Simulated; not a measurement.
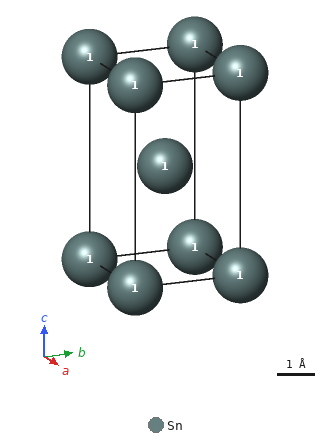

Figure 1. The input geometry (spheres-only view of the cell 2 times as large as that of the calculation, set on its symmetry axes, seen slightly off an axis; atoms are numbered from 1 in the order of the input).

**Sn: field-gradient calculation**

System: Sn (I4/mmm, 1 atom in the cell).
Method: DFT, PBE, PAW with the program's default frozen-core files, scalar-relativistic, no spin polarisation.

The structure derives from an entry of the Crystallography Open Database. Its volume is 0.97 times that of the source entry. It belongs to a series of runs on one base structure; here: volume scaled by 0.97, PAW files. Figures and captions count atoms from 1; the log counts them from 0 in places.

## Output
```
Sn: output.efg is read without spin–orbit coupling, which moves field gradients at and beside such atoms by some per cent and up to a factor of two; PAW files take it under magnetization.noncollinear and magnetization.spin_orbit
Engine: dft, x86_64-unknown-linux-gnu
Pseudopotentials: kind: paw
Pseudopotential: Sn, paw, valence charge 14, recommended cutoff 420 eV (normal), Sn.paw
Functional definition: PBE
  parameter kappa = 0.804
  parameter beta = 0.06672455060314922
  exchange = pbe_x(kappa = kappa, mu = beta*pi^2/3)
  correlation = pbe_c(beta = beta)
Crystal: 1 atoms, lattice volume = 28.627 Å³
Basis set: ecut = 420 eV, 581 PW (Γ), exchange–correlation on 50×50×50 points (8 copies of the dense FFT grid, shifted against one another)
Bands: 11, of which v1, the nominal top of the filled ones, is band 7 counted from 1 (6 counted from 0)
Symmetry: 16 space group operations
Space group: I4/mmm (ITA 139), of the structure as read, at distance tolerance 3.1e-5 Å
k-points: 480 of 5832
Non-local potential: Sn, projectors of the file, l = 0: 2, l = 1: 2, l = 2: 2, l = 3: 2
PAW form: soft (Blöchl's): semilocal exchange-correlation on the pseudo side does not see the compensation charge
PAW one-centre angular grid: Sn, 590 points (default); XC on 64 Gauss nodes
Initial density: superposition of atomic densities (neutral atoms: chi_scale 0, normalization atom), corrected by the library's trained network
Initial wavefunctions: pseudopotential atomic-orbital guess
Functional: x = pbe(κ = 0.804, μ = 0.2195149727645171), c = pbe(β = 0.06672455060314922)
SCF iter   1: F=—  HF=-6024.114618 eV  |F-HF|=—  |Δ(HF+E_count)|=         —  Δρ=8.89e-4  dr2=1.75e-4  ethr=1.77e-3  ⟨swp⟩=5.9  Hψ=31977  notcnv=0
preconditioner: auto → Kerker (q_TF=auto, 2.422 Å⁻¹)  [metal: Δε(μ)=0.023 eV  Ē_g=22.959 eV  σ=0.030 eV  W_gap=0.19  n_scr=10 (ndim 8)  ℏωp=26.0 eV  f_vac=0.000  D(μ)=0.52/eV (n_scr^D=0)]
SCF iter   2: F=—  HF=-6024.113928 eV  |F-HF|=—  |Δ(HF+E_count)|=   6.90e-4  Δρ=5.69e-4  dr2=7.73e-5  ethr=1.25e-6  ⟨swp⟩=2.2  Hψ=13064  notcnv=0
SCF iter   3: F=—  HF=-6024.113962 eV  |F-HF|=—  |Δ(HF+E_count)|=   3.41e-5  Δρ=1.96e-4  dr2=8.69e-6  ethr=5.52e-7  ⟨swp⟩=2.8  Hψ=8460  notcnv=0
SCF iter   4: F=—  HF=-6024.113962 eV  |F-HF|=—  |Δ(HF+E_count)|=   4.22e-7  Δρ=6.77e-5  dr2=9.07e-7  ethr=6.21e-8  ⟨swp⟩=3.0  Hψ=8557  notcnv=0
iter 5 did not close the SCF: its close was put off for the readings that it lacked (scf_convergence_deferred on its scf_iter line)
SCF iter   5: F=-6024.113961 eV  HF=-6024.113961 eV  |F-HF|=1.64e-8  |Δ(HF+E_count)|=   7.49e-7  Δρ=1.03e-5  dr2=2.08e-8  ethr=6.48e-9  ⟨swp⟩=2.0  Hψ=8547  notcnv=0
SCF iter   6: F=-6024.113961 eV  HF=-6024.113961 eV  |F-HF|=2.09e-11  |Δ(HF+E_count)|=   1.78e-8  Δρ=1.57e-6  dr2=7.19e-10  ethr=1.48e-10  ⟨swp⟩=5.8  Hψ=26097  notcnv=0
SCF 1 converged in 6 iterations: F = -6024.113961 eV  dr2 = 7.19e-10
  greatest PAW one-centre occupation: 0.991 electrons in one spin orbital (limit 2), on the Sn atom at site 0 (counted from 0), in its partial waves of l = 2
SCF converged after 6 iterations
Free energy (F): -6024.113961 eV
Harris-Foulkes:  -6024.113961 eV  (|F-HF|=2.09e-11)
Internal energy: -6024.112403 eV  (E = F + TS)
E sigma→0 (E₀):  -6024.113182 eV
Entropy (-TS):   -0.001558 eV (-1.558 meV/atom)
Fermi energy:    10.142548 eV
--- Per-component energies (eV) ---
  E_band       = -91.069005
  E_kinetic    = 185.556330
  E_local      = -867.632929  (includes V_loc(G=0)·N_el)
  E_nonlocal   = -32.710317
  E_hartree    = 536.266901
  E_xc         = -382.644480
  E_vxc        = -95.980714  (∫ρ·V_xc dr)
  E_paw        = -4134.802704  (= ΣΔE_a)
  E_vpaw       = -352.835933  (= ΣTr[D̂ρ^β])
  E_aug_tail   = -0.000000  (compensation charges beyond the density's cutoff)
  E_ewald      = -1328.145202
  E_smearing   = -0.001558  (= −TS)
  E_closure    = -0.000000  (closes the sum)
  Σ components = -6024.113961   (vs F -6024.113961, Δ=0.00e0)
--- Forces (eV/Å), atoms counted from 1 ---
  atom   1  Sn     0.00000000     0.00000000     0.00000000
  max |Σ_I F_I| component: 7.89e-31 eV/Å
--- Stress (GPa, compression-positive) ---
        0.625638       0.000000       0.000000
        0.000000       0.625638       0.000000
        0.000000       0.000000      -2.495860
  P = ⅓ Tr σ = -0.4149 GPa (-4.149 kbar)
--- PAW observables at the nuclei: V_zz in 10²¹ V/m², potentials from the cell's mean, atoms counted from 1 ---
  atom   1  Sn V_zz =    +8.619758   η = 0.0000   by run symmetry: allowed
            electrostatic potential = -8173.670947 V   contact ρ = 1236434.857777 e/Å³
--- Band table (eV; the first three rows and the last of 480) ---
  k-point 0: bands = ["-11.5414", "-11.4490", "-11.3553", "-11.3553", "-11.2629", "-0.6581", "16.0979", "17.6340", "17.6340", "20.8837", "21.3465"]
  k-point 1: bands = ["-11.5305", "-11.4444", "-11.3585", "-11.3551", "-11.2674", "-0.5614", "16.0134", "16.9938", "17.2252", "20.5108", "20.9467"]
  k-point 2: bands = ["-11.4987", "-11.4313", "-11.3677", "-11.3546", "-11.2807", "-0.2713", "15.7177", "15.7720", "16.3031", "19.3724", "20.3337"]
  k-point 479: bands = ["-11.5686", "-11.4628", "-11.2864", "-11.2864", "-11.2489", "2.8253", "5.7486", "14.5011", "14.5011", "17.7969", "18.1735"]
```

## File v_z.tsv
```
# z_ang	v_es[eV]	v_tot[eV]
# format = dft-planar-average/11
# xc	pbe
# density_cutoff_ev	1680
# datasets	Sn=:simpson_from_first_knot:soft
# lattice	-1.574680720	1.574680720	2.886196976
# lattice	1.574680720	-1.574680720	2.886196976
# lattice	1.574680720	1.574680720	-2.886196976
# sites	1
# site	50	0.000000000	0.000000000	0.000000000
0.000000	8.956420e0	-3.131018e0
0.145818	8.839768e0	-3.176761e0
0.291637	8.516682e0	-3.294391e0
0.437455	8.061523e0	-3.429855e0
0.583273	7.580714e0	-3.507328e0
0.729092	7.189886e0	-3.449077e0
0.874910	6.989915e0	-3.194516e0
1.020729	7.043575e0	-2.718408e0
1.166547	7.358021e0	-2.045145e0
1.312365	7.874756e0	-1.254171e0
1.458184	8.475377e0	-4.679974e-1
1.604002	9.007496e0	1.729232e-1
1.749820	9.325719e0	5.401912e-1
1.895639	9.325719e0	5.401912e-1
2.041457	9.007496e0	1.729232e-1
2.187275	8.475377e0	-4.679974e-1
2.333094	7.874756e0	-1.254171e0
2.478912	7.358021e0	-2.045145e0
2.624731	7.043575e0	-2.718408e0
2.770549	6.989915e0	-3.194516e0
2.916367	7.189886e0	-3.449077e0
3.062186	7.580714e0	-3.507328e0
3.208004	8.061523e0	-3.429855e0
3.353822	8.516682e0	-3.294391e0
3.499641	8.839768e0	-3.176761e0
```

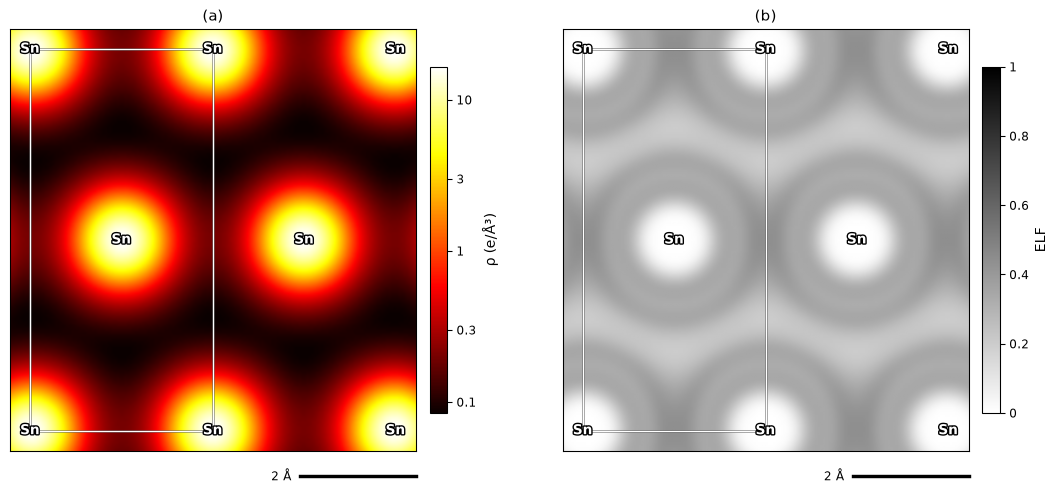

Figure 2. (a) valence charge density (pseudo); (b) ELF on the (101) plane of the conventional cell. The section cuts through Sn sites. Away from the nuclei the density in this plane falls to 0.08 e/Å³ at its lowest. Core electrons are frozen (PAW), so the fields are smoothed inside the atomic spheres.

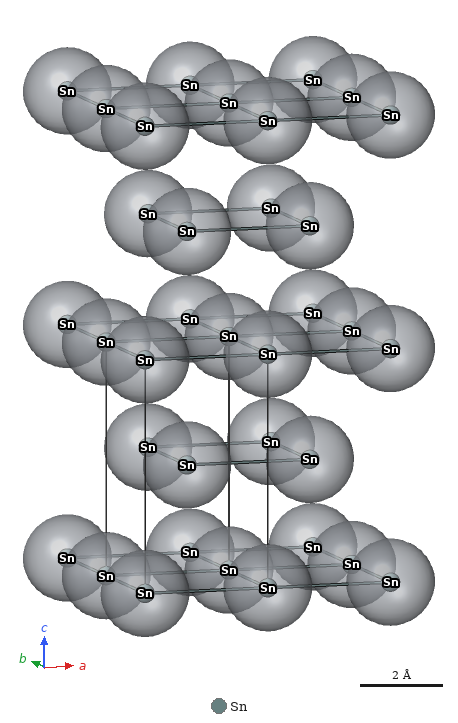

Figure 3. Isosurface of the valence charge density (pseudo) at 0.4 e/Å³ (grey), seen slightly off an axis. Sticks mark near contacts. The outline is the cell set on symmetry axes. At this value the density breaks into separate islands; it holds about 75 % of the electrons treated as valence (semicore included). It is pinched off along the Sn–Sn (3.15 Å) contacts. On the grid the lowest density along these lines, outside the cores, is 0.2 e/Å³ (Sn–Sn, 3.15 Å).

This output came from the following input.

## The input
```yaml
crystal:
  lattice:
    - [-1.5746807195, 1.5746807195, 2.8861969762]
    - [1.5746807195, -1.5746807195, 2.8861969762]
    - [1.5746807195, 1.5746807195, -2.8861969762]
  atoms:
    - { symbol: Sn, position: [0.0, 0.0, 0.0] }
kpoints:
  mp_grid: { grid: [18, 18, 18] }
scf:
  occupations: { method: fermi_dirac, width: 0.03 }
hamiltonian:
  xc: pbe
  pseudopotentials: { kind: paw }
output:
  forces: true
  stress: true
  eigenvalues: true
  efg: { contact_densities: true }
  write_density: true
  write_potential: true
  elf: true
  volumetric_format: npy
```

Run as:
```bash
dft run input.yaml --threads 1 --pin off --max-ram 3072MiB --backend cpu --events-out ev --progress --plain --runs-dir out
```

## Summary

```tsv
quantity	value
outcome	converged
space group (tolerance 0.01 Å)	I4/mmm (139)
electrons treated	14
free energy	−6024.1140 eV
Fermi energy	10.143 eV
pressure	−0.41 GPa
field gradient V_zz (10²¹ V/m²)	Sn 8.62
largest force (length of the vector)	under 0.001 eV/Å
hardware	1 thread of Intel Xeon (Granite Rapids), 64 GiB of memory available, shared host
wall time	6.1 s
peak memory	0.51 GiB
```

The program warns: the field gradients leave out spin–orbit coupling.
